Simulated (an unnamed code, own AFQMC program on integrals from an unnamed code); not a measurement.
# SiHCl2 (doublet): AFQMC on the coupled-cluster ladder as a fragment species, def2-SVP

How near does AFQMC come to the top of the ladder for SiHCl2 (doublet)?

Method: def2-SVP, frozen cores; program: unnamed code, Gaussian basis, and an in-house AFQMC program on its integrals; all values are calculated.

The runs, in order: PBE (unrestricted); CCSD(T) on UHF; r2SCAN (unrestricted); PBE0 (unrestricted); B3LYP (unrestricted); wB97M-V (unrestricted); CCSDT(Q) on UHF; B2PLYP (unrestricted); CCSD(T) on UHF; CCSD(T) on UHF; PBE (unrestricted); r2SCAN (unrestricted); PBE0 (unrestricted); B3LYP (unrestricted); wB97M-V (unrestricted); B2PLYP (unrestricted); Phaseless AFQMC, CISD trial on UHF.

1 further run of the same task is left out (it didn't finish). Runs told in other sessions of the task aren't counted.

### Step 1. The system

The geometry is a PBE0/def2-SVP stationary point (not a proven minimum).

4 atoms, charge 0, spin multiplicity 2.

Atoms are counted from 1 here; the program's logs count them from 0.

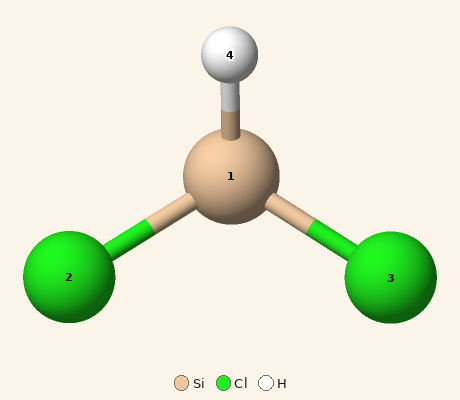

The geometry (silicon light orange, chlorine green, hydrogen white); atoms are numbered from 1 in the order of the file.

### Step 2. PBE (unrestricted)

The input, in.yaml:

```yaml
crystal:
  periodic: [false, false, false]
  atoms:
    - {symbol: Si, position_ang: [1.183711, 0.117758, -0.945321]}
    - {symbol: Cl, position_ang: [1.760303, -1.806588, -0.471122]}
    - {symbol: Cl, position_ang: [-0.120258, 0.097099, -2.545094]}
    - {symbol: H, position_ang: [2.405244, 0.881231, -1.351863]}
basis:
  gaussian: {orbitals: def2-SVP}
magnetization: {spin_polarized: true, initial_magnetization: 1}
hamiltonian: {xc: {name: PBE}}
output: {orbitals: {seedname: orbitals}}
```

Command:

```
$ dft run in.yaml --threads 1 --pin off --events-out ev --progress --plain --max-ram 8192MiB --backend cpu
```

What it wrote:

```text
Functional definition: PBE
  name "PBE"
  cite "Perdew, Burke & Ernzerhof, Phys. Rev. Lett. 77, 3865 (1996) doi:10.1103/PhysRevLett.77.3865"
  parent pbe
  parameter kappa = 0.804
  parameter beta = 0.06672455060314922
  exchange = pbe_x(kappa = kappa, mu = beta*pi^2/3)
  correlation = pbe_c(beta = beta)
644 factors; their error is unknown
mean field evaluation 1: about -32915.2423 eV, gradient 8.6e0 eV
mean field evaluation 2: about -32915.3887 eV, gradient 7.5e0 eV
mean field evaluation 4: about -32915.7117 eV, gradient 4.2e-1 eV
mean field evaluation 8: about -32915.6604 eV, gradient 4.6e-2 eV
mean field evaluation 16: about -32915.6604 eV, gradient 2.7e-5 eV
mean field -32915.66041520 eV, -1209.6282092226 hartree, gradient 2.7e-5 eV, S^2 0.751471; 0 other end points of the search recorded, 0 dependent functions left out
reference -32915.66044084 eV, -1209.6282101649 hartree; 25, 24 occupied and 34, 35 virtual orbitals, 644 factors
Total energy: -32915.66044084 eV, -1209.6282101649 hartree
```

It took 1.2 s on 1 thread of AMD EPYC 7R13 (Zen 3), shared host; peak memory 1.8 GiB.

From the report: ⟨S²⟩ of the determinant 0.751 (pure doublet: 0.75).

### Step 3. CCSD(T) on UHF

in.yaml, as its differences from that of step 2:

```diff
@@ -10,3 +10,2 @@
 magnetization: {spin_polarized: true, initial_magnetization: 1}
-hamiltonian: {xc: {name: PBE}}
-output: {orbitals: {seedname: orbitals}}
+correlation: {method: ccsd_t, electrons: outside_noble_gas, hamiltonian_folder: ham}
```

Command:

```
$ dft run in.yaml --threads 1 --pin off --events-out ev --progress --plain --max-ram 24576MiB --backend cuda --devices 0, --max-vram 18GiB
```

What it wrote:

```text
Functional definition: HF
  name "HF"
  cite "Fock, Z. Phys. 61, 126 (1930) doi:10.1007/BF01340294"
  parent pbe
  exchange = exact_x
  correlation = 0
538 factors; integrals over basis functions are off by at most 8.3e-4 eV
mean field evaluation 1: about -32875.3426 eV, gradient 1.2e1 eV
mean field evaluation 2: about -32875.3443 eV, gradient 1.2e1 eV
mean field evaluation 4: about -32876.4929 eV, gradient 1.6e0 eV
mean field evaluation 8: about -32876.5383 eV, gradient 1.0e-3 eV
mean field evaluation 16: about -32876.5354 eV, gradient 1.6e-1 eV
mean field -32876.53829127 eV, -1208.1904976861 hartree, gradient 1.7e-6 eV, S^2 0.753927; 0 other end points of the search recorded, 0 dependent functions left out
15 core orbitals not correlated: weight in the atoms' cores, before any rotation towards them, 1.000 or more for the frozen orbitals, at most 0.000 for the correlated occupied ones
reference -32876.53829127 eV, -1208.1904976861 hartree; 10, 9 occupied and 34, 35 virtual orbitals, 538 factors
second order -9.26488720 eV of doubles, -0.00000000 eV of singles
cycle   1  -9.95408765 eV  change   -6.9e-1 eV  update   6.7e-2
cycle   2  -10.18545066 eV  change   -2.3e-1 eV  update   2.1e-2
cycle   3  -10.22661403 eV  change   -4.1e-2 eV  update   1.1e-2
cycle   4  -10.22367628 eV  change    2.9e-3 eV  update   3.9e-3
cycle   5  -10.22311670 eV  change    5.6e-4 eV  update   1.6e-3
cycle   6  -10.22330862 eV  change   -1.9e-4 eV  update   5.1e-4
cycle   7  -10.22344854 eV  change   -1.4e-4 eV  update   1.9e-4
cycle   8  -10.22348371 eV  change   -3.5e-5 eV  update   5.9e-5
cycle   9  -10.22347337 eV  change    1.0e-5 eV  update   2.6e-5
cycle  10  -10.22347221 eV  change    1.2e-6 eV  update   9.8e-6
perturbative correction -0.23122030 eV, -0.0084971892 hartree
Total energy: -32886.99298377 eV, -1208.5747005492 hartree
```

It took 3.8 s on 1 × NVIDIA H100 80GB HBM3 with 1 thread of AMD EPYC 7R13 (Zen 3), shared host; peak host memory 1.8 GiB.

From the report: ⟨S²⟩ of the determinant 0.754 (pure doublet: 0.75); correlation -10.4547 eV; T1 0.012; largest double amplitude 0.02.

This run also writes the integrals to the folder ham.

### Step 4. r2SCAN (unrestricted)

in.yaml, as its differences from that of step 3:

```diff
@@ -10,2 +10,2 @@
 magnetization: {spin_polarized: true, initial_magnetization: 1}
-correlation: {method: ccsd_t, electrons: outside_noble_gas, hamiltonian_folder: ham}
+hamiltonian: {xc: {name: r2SCAN}}
```

Command:

```
$ dft run in.yaml --threads 1 --pin off --events-out ev --progress --plain --max-ram 8192MiB --backend cpu
```

What it wrote:

```text
Functional definition: r2SCAN
  name "r2SCAN"
  cite "Furness, Kaplan, Ning, Perdew & Sun, J. Phys. Chem. Lett. 11, 8208 (2020) doi:10.1021/acs.jpclett.0c02405"
  cite "Furness, Kaplan, Ning, Perdew & Sun, J. Phys. Chem. Lett. 11, 9248 (2020) doi:10.1021/acs.jpclett.0c03077"
  parent r2scan
  parameter k0 = 0.174
  parameter k1 = 0.065
  parameter a1 = 4.9479
  exchange = r2scan_x(k0 = k0, k1 = k1, a1 = a1)
  correlation = r2scan_c
644 factors; their error is unknown
mean field evaluation 1: about -32927.5670 eV, gradient 7.6e0 eV
mean field evaluation 2: about -32927.7341 eV, gradient 6.0e0 eV
mean field evaluation 4: about -32927.9386 eV, gradient 3.7e-1 eV
mean field evaluation 8: about -32927.8834 eV, gradient 7.8e-3 eV
mean field -32927.88337574 eV, -1210.0773947373 hartree, gradient 8.7e-5 eV, S^2 0.752465; 0 other end points of the search recorded, 0 dependent functions left out
reference -32927.88338305 eV, -1210.0773950062 hartree; 25, 24 occupied and 34, 35 virtual orbitals, 644 factors
Total energy: -32927.88338305 eV, -1210.0773950062 hartree
```

Run time: 2.9 s. Hardware: 1 thread of AMD EPYC 7R13 (Zen 3), shared host; peak memory 1.8 GiB.

From the report: ⟨S²⟩ of the determinant 0.752 (pure doublet: 0.75).

### Step 5. PBE0 (unrestricted)

in.yaml, as its differences from that of step 4:

```diff
@@ -10,2 +10,3 @@
 magnetization: {spin_polarized: true, initial_magnetization: 1}
-hamiltonian: {xc: {name: r2SCAN}}
+hamiltonian: {xc: {name: PBE0}}
+output: {orbitals: {seedname: orbitals}}
```

Same command.

What it wrote:

```text
Functional definition: PBE0
  name "PBE0"
  cite "Adamo & Barone, J. Chem. Phys. 110, 6158 (1999) doi:10.1063/1.478522"
  cite "Perdew, Burke & Ernzerhof, Phys. Rev. Lett. 77, 3865 (1996) doi:10.1103/PhysRevLett.77.3865"
  parent pbe
  parameter a = 0.25
  parameter kappa = 0.804
  parameter beta = 0.06672455060314922
  exchange = (1 - a)*pbe_x(kappa = kappa, mu = beta*pi^2/3) + a*exact_x
  correlation = pbe_c(beta = beta)
538 factors; integrals over basis functions are off by at most 8.3e-4 eV
mean field evaluation 1: about -32918.1096 eV, gradient 7.8e0 eV
mean field evaluation 2: about -32918.1960 eV, gradient 7.3e0 eV
mean field evaluation 4: about -32918.4976 eV, gradient 2.7e-1 eV
mean field evaluation 8: about -32918.5239 eV, gradient 2.3e-2 eV
mean field evaluation 16: about -32918.5239 eV, gradient 3.9e-5 eV
mean field -32918.52390488 eV, -1209.7334405276 hartree, gradient 3.9e-5 eV, S^2 0.751820; 0 other end points of the search recorded, 0 dependent functions left out
reference -32918.52392410 eV, -1209.7334412339 hartree; 25, 24 occupied and 34, 35 virtual orbitals, 538 factors
Total energy: -32918.52392410 eV, -1209.7334412339 hartree
```

It took 1.7 s on 1 thread of AMD EPYC 7R13 (Zen 3), shared host; peak memory 1.8 GiB.

From the report: ⟨S²⟩ of the determinant 0.752 (pure doublet: 0.75).

### Step 6. B3LYP (unrestricted)

in.yaml, as its differences from that of step 5:

```diff
@@ -10,3 +10,2 @@
 magnetization: {spin_polarized: true, initial_magnetization: 1}
-hamiltonian: {xc: {name: PBE0}}
-output: {orbitals: {seedname: orbitals}}
+hamiltonian: {xc: {name: B3LYP}}
```

Same command.

What it wrote:

```text
Functional definition: B3LYP
  name "B3LYP"
  cite "Stephens, Devlin, Chabalowski & Frisch, J. Phys. Chem. 98, 11623 (1994) doi:10.1021/j100096a001"
  cite "Becke, Phys. Rev. A 38, 3098 (1988) doi:10.1103/PhysRevA.38.3098"
  cite "Lee, Yang & Parr, Phys. Rev. B 37, 785 (1988) doi:10.1103/PhysRevB.37.785"
  cite "Vosko, Wilk & Nusair, Can. J. Phys. 58, 1200 (1980) doi:10.1139/p80-159"
  parameter a0 = 0.2
  parameter ax = 0.72
  parameter ac = 0.81
  exchange = (1 - a0 - ax)*slater_x + ax*b88_x + a0*exact_x
  correlation = (1 - ac)*vwn_rpa_c + ac*lyp_c
538 factors; integrals over basis functions are off by at most 8.3e-4 eV
mean field evaluation 1: about -32930.7572 eV, gradient 8.8e0 eV
mean field evaluation 2: about -32930.8038 eV, gradient 8.8e0 eV
mean field evaluation 4: about -32931.2205 eV, gradient 2.7e-1 eV
mean field evaluation 8: about -32931.2412 eV, gradient 2.2e-2 eV
mean field evaluation 16: about -32931.2412 eV, gradient 2.8e-5 eV
mean field -32931.24121493 eV, -1210.2007930517 hartree, gradient 2.8e-5 eV, S^2 0.751573; 0 other end points of the search recorded, 0 dependent functions left out
reference -32931.24141215 eV, -1210.2008002993 hartree; 25, 24 occupied and 34, 35 virtual orbitals, 538 factors
Total energy: -32931.24141215 eV, -1210.2008002993 hartree
```

It took 1.5 s on 1 thread of AMD EPYC 7R13 (Zen 3), shared host; peak memory 1.8 GiB.

From the report: ⟨S²⟩ of the determinant 0.752 (pure doublet: 0.75).

### Step 7. wB97M-V (unrestricted)

in.yaml, as its differences from that of step 6:

```diff
@@ -10,2 +10,3 @@
 magnetization: {spin_polarized: true, initial_magnetization: 1}
-hamiltonian: {xc: {name: B3LYP}}
+hamiltonian: {xc: {name: wB97M-V}}
+output: {orbitals: {seedname: orbitals}}
```

Launched as before.

What it wrote:

```text
Functional definition: wB97M-V
  name "wB97M-V"
  cite "Mardirossian & Head-Gordon, J. Chem. Phys. 144, 214110 (2016) doi:10.1063/1.4952647"
  cite "Becke, J. Chem. Phys. 107, 8554 (1997) doi:10.1063/1.475007"
  cite "Vydrov & Van Voorhis, J. Chem. Phys. 133, 244103 (2010) doi:10.1063/1.3521275"
  # Of w^i u^j: cxij and so on, Table III.
  parameter omega = 0.3/bohr
  parameter cx = 0.15
  parameter cx01 = 1.007
  parameter cx10 = 0.259
  parameter css00 = 0.443
  parameter css04 = -1.437
  parameter css10 = -4.535
  parameter css20 = -3.390
  parameter css43 = 4.278
  parameter cos00 = 1.000
  parameter cos10 = 1.358
  parameter cos20 = 2.924
  parameter cos21 = -8.812
  parameter cos60 = -1.390
  parameter cos61 = 9.142
  parameter b = 6.0
  parameter c = 0.01
  gx(w, u) = 1 - cx + cx01*u + cx10*w
  gss(w, u) = css00 + css04*u^4 + css10*w + css20*w^2 + css43*w^4*u^3
  gos(w, u) = cos00 + cos10*w + (cos20 + cos21*u)*w^2 + (cos60 + cos61*u)*w^6
  exchange = spin_sum(e_x_unif_sr(omega)*gx(b97_w, b97_u_x)) + cx*exact_x_sr(omega) + exact_x_lr(omega)
  correlation = spin_sum(e_c_pw_mod_same_spin*gss(b97_w, b97_u_same))
      + integral(e_c_pw_mod_opposite_spin*gos(b97_w_opposite, b97_u_opposite)) + vv10(b, c)
538 factors; integrals over basis functions are off by at most 8.3e-4 eV
156 factors; integrals over basis functions are off by at most 8.9e-6 eV
mean field evaluation 1: about -32927.5071 eV, gradient 1.1e1 eV
mean field evaluation 2: about -32927.9111 eV, gradient 7.9e0 eV
mean field evaluation 4: about -32928.2591 eV, gradient 2.2e-1 eV
mean field evaluation 8: about -32928.2811 eV, gradient 3.8e-2 eV
mean field evaluation 16: about -32928.2811 eV, gradient 7.4e-5 eV
mean field -32928.28113631 eV, -1210.0920121686 hartree, gradient 7.4e-5 eV, S^2 0.751280; 0 other end points of the search recorded, 0 dependent functions left out
reference -32928.28116434 eV, -1210.0920131988 hartree; 25, 24 occupied and 34, 35 virtual orbitals, 538 factors
Total energy: -32928.28116434 eV, -1210.0920131988 hartree
```

It took 6.5 s on 1 thread of AMD EPYC 7R13 (Zen 3), shared host; peak memory 1.8 GiB.

From the report: ⟨S²⟩ of the determinant 0.751 (pure doublet: 0.75).

### Step 8. CCSDT(Q) on UHF

in.yaml, as its differences from that of step 7:

```diff
@@ -10,3 +10,2 @@
 magnetization: {spin_polarized: true, initial_magnetization: 1}
-hamiltonian: {xc: {name: wB97M-V}}
-output: {orbitals: {seedname: orbitals}}
+correlation: {method: ccsdt_q, electrons: outside_noble_gas}
```

Command:

```
$ dft run in.yaml --threads 1 --pin off --events-out ev --progress --plain --max-ram 24576MiB --backend cuda --devices 0, --max-vram 18GiB
```

What it wrote:

```text
Functional definition: HF
  name "HF"
  cite "Fock, Z. Phys. 61, 126 (1930) doi:10.1007/BF01340294"
  parent pbe
  exchange = exact_x
  correlation = 0
909 factors; integrals over basis functions are off by at most 1.7e-7 eV
mean field evaluation 1: about -32875.3426 eV, gradient 1.2e1 eV
mean field evaluation 2: about -32875.3444 eV, gradient 1.2e1 eV
mean field evaluation 4: about -32876.4930 eV, gradient 1.6e0 eV
mean field evaluation 8: about -32876.5384 eV, gradient 1.0e-3 eV
mean field evaluation 16: about -32876.5354 eV, gradient 1.6e-1 eV
mean field -32876.53843030 eV, -1208.1905027953 hartree, gradient 1.7e-6 eV, S^2 0.753927; 0 other end points of the search recorded, 0 dependent functions left out
15 core orbitals not correlated: weight in the atoms' cores, before any rotation towards them, 1.000 or more for the frozen orbitals, at most 0.000 for the correlated occupied ones
reference -32876.53843030 eV, -1208.1905027953 hartree; 10, 9 occupied and 34, 35 virtual orbitals, 909 factors
second order -9.26490222 eV of doubles, -0.00000000 eV of singles
cycle   1  -9.95409275 eV  change   -6.9e-1 eV  update   7.9e-2
cycle   2  -10.32024255 eV  change   -3.7e-1 eV  update   3.3e-2
cycle   3  -10.49449772 eV  change   -1.7e-1 eV  update   2.0e-2
cycle   4  -10.47914900 eV  change    1.5e-2 eV  update   6.5e-3
cycle   5  -10.47899380 eV  change    1.6e-4 eV  update   3.6e-3
cycle   6  -10.48029701 eV  change   -1.3e-3 eV  update   1.5e-3
cycle   7  -10.48029038 eV  change    6.6e-6 eV  update   7.7e-4
cycle   8  -10.48045106 eV  change   -1.6e-4 eV  update   2.7e-4
cycle   9  -10.48047513 eV  change   -2.4e-5 eV  update   1.3e-4
cycle  10  -10.48036699 eV  change    1.1e-4 eV  update   5.2e-5
cycle  11  -10.48039192 eV  change   -2.5e-5 eV  update   2.5e-5
cycle  12  -10.48040435 eV  change   -1.2e-5 eV  update   1.1e-5
cycle  13  -10.48041196 eV  change   -7.6e-6 eV  update   5.4e-6
cycle  14  -10.48041789 eV  change   -5.9e-6 eV  update   2.2e-6
cycle  15  -10.48041816 eV  change   -2.7e-7 eV  update   9.8e-7
perturbative correction -0.01802942 eV, -0.0006625688 hartree
Total energy: -32887.03687788 eV, -1208.5763136277 hartree
```

Wall time 11 s (1 × NVIDIA H100 80GB HBM3 with 1 thread of AMD EPYC 7R13 (Zen 3), shared host); peak host memory 1.8 GiB.

From the report: ⟨S²⟩ of the determinant 0.754 (pure doublet: 0.75); correlation -10.4984 eV; T1 0.013; largest double amplitude 0.02.

### Step 9. B2PLYP (unrestricted)

in.yaml, as its differences from that of step 8:

```diff
@@ -10,2 +10,3 @@
 magnetization: {spin_polarized: true, initial_magnetization: 1}
-correlation: {method: ccsdt_q, electrons: outside_noble_gas}
+hamiltonian: {xc: {name: B2PLYP}}
+correlation: {electrons: outside_noble_gas}
```

Command:

```
$ dft run in.yaml --threads 1 --pin off --events-out ev --progress --plain --max-ram 8192MiB --backend cpu
```

What it wrote:

```text
Functional definition: B2PLYP
  name "B2PLYP"
  cite "Grimme, J. Chem. Phys. 124, 034108 (2006) doi:10.1063/1.2148954"
  cite "Becke, Phys. Rev. A 38, 3098 (1988) doi:10.1103/PhysRevA.38.3098"
  cite "Lee, Yang & Parr, Phys. Rev. B 37, 785 (1988) doi:10.1103/PhysRevB.37.785"
  parameter a = 0.53
  parameter c = 0.27
  exchange = (1 - a)*b88_x + a*exact_x
  correlation = (1 - c)*lyp_c + c*(mp2_os + mp2_ss)
538 factors; integrals over basis functions are off by at most 8.3e-4 eV
mean field evaluation 1: about -32914.7898 eV, gradient 9.2e0 eV
mean field evaluation 2: about -32914.7905 eV, gradient 9.2e0 eV
mean field evaluation 4: about -32915.3816 eV, gradient 9.5e-1 eV
mean field evaluation 8: about -32915.3942 eV, gradient 2.8e-2 eV
mean field evaluation 16: about -32915.3943 eV, gradient 2.2e-5 eV
mean field -32915.39426191 eV, -1209.6184282696 hartree, gradient 2.5e-6 eV, S^2 0.752723; 0 other end points of the search recorded, 0 dependent functions left out
15 core orbitals not correlated: weight in the atoms' cores, before any rotation towards them, 1.000 or more for the frozen orbitals, at most 0.000 for the correlated occupied ones
reference -32915.39438749 eV, -1209.6184328847 hartree; 10, 9 occupied and 34, 35 virtual orbitals, 538 factors
second order -11.40719818 eV of doubles, -0.00000000 eV of singles
Total energy: -32918.47433100 eV, -1209.7316187210 hartree
```

Wall time 1.6 s (1 thread of AMD EPYC 7R13 (Zen 3), shared host); peak memory 1.8 GiB.

From the report: ⟨S²⟩ of the determinant 0.753 (pure doublet: 0.75).

### Step 10. CCSD(T) on UHF

in.yaml, as its differences from that of step 9:

```diff
@@ -8,5 +8,4 @@
 basis:
-  gaussian: {orbitals: def2-SVP}
+  gaussian: {orbitals: def2-TZVPP}
 magnetization: {spin_polarized: true, initial_magnetization: 1}
-hamiltonian: {xc: {name: B2PLYP}}
-correlation: {electrons: outside_noble_gas}
+correlation: {method: ccsd_t, electrons: outside_noble_gas}
```

Command:

```
$ dft run in.yaml --threads 1 --pin off --events-out ev --progress --plain --max-ram 24576MiB --backend cuda --devices 0, --max-vram 18GiB
```

What it wrote:

```text
Functional definition: HF
  name "HF"
  cite "Fock, Z. Phys. 61, 126 (1930) doi:10.1007/BF01340294"
  parent pbe
  exchange = exact_x
  correlation = 0
825 factors; integrals over basis functions are off by at most 6.9e-4 eV
mean field evaluation 1: about -32886.7828 eV, gradient 1.2e1 eV
mean field evaluation 2: about -32886.7892 eV, gradient 1.2e1 eV
mean field evaluation 4: about -32888.0256 eV, gradient 2.0e0 eV
mean field evaluation 8: about -32888.0956 eV, gradient 2.2e-3 eV
mean field evaluation 16: about -32888.0861 eV, gradient 2.4e-1 eV
mean field -32888.09559335 eV, -1208.6152207038 hartree, gradient 6.1e-6 eV, S^2 0.755416; 0 other end points of the search recorded, 0 dependent functions left out
15 core orbitals not correlated: weight in the atoms' cores, before any rotation towards them, 1.000 or more for the frozen orbitals, at most 0.000 for the correlated occupied ones
reference -32888.09559335 eV, -1208.6152207038 hartree; 10, 9 occupied and 115, 116 virtual orbitals, 825 factors
second order -12.88865804 eV of doubles, -0.00000000 eV of singles
cycle   1  -13.66444789 eV  change   -7.8e-1 eV  update   7.4e-2
cycle   2  -13.98541406 eV  change   -3.2e-1 eV  update   2.3e-2
cycle   3  -14.04248098 eV  change   -5.7e-2 eV  update   1.2e-2
cycle   4  -14.03521747 eV  change    7.3e-3 eV  update   4.5e-3
cycle   5  -14.03502466 eV  change    1.9e-4 eV  update   1.9e-3
cycle   6  -14.03543528 eV  change   -4.1e-4 eV  update   7.3e-4
cycle   7  -14.03554834 eV  change   -1.1e-4 eV  update   2.7e-4
cycle   8  -14.03563091 eV  change   -8.3e-5 eV  update   9.2e-5
cycle   9  -14.03561813 eV  change    1.3e-5 eV  update   3.7e-5
cycle  10  -14.03560585 eV  change    1.2e-5 eV  update   1.5e-5
perturbative correction -0.60643664 eV, -0.0222861353 hartree
Total energy: -32902.73763584 eV, -1209.1533058405 hartree
```

It took 4.6 s on 1 × NVIDIA H100 80GB HBM3 with 1 thread of AMD EPYC 7R13 (Zen 3), shared host; peak host memory 1.8 GiB.

From the report: ⟨S²⟩ of the determinant 0.755 (pure doublet: 0.75); correlation -14.6420 eV; T1 0.013; largest double amplitude 0.02.

(Continued in part 2 of 2.)
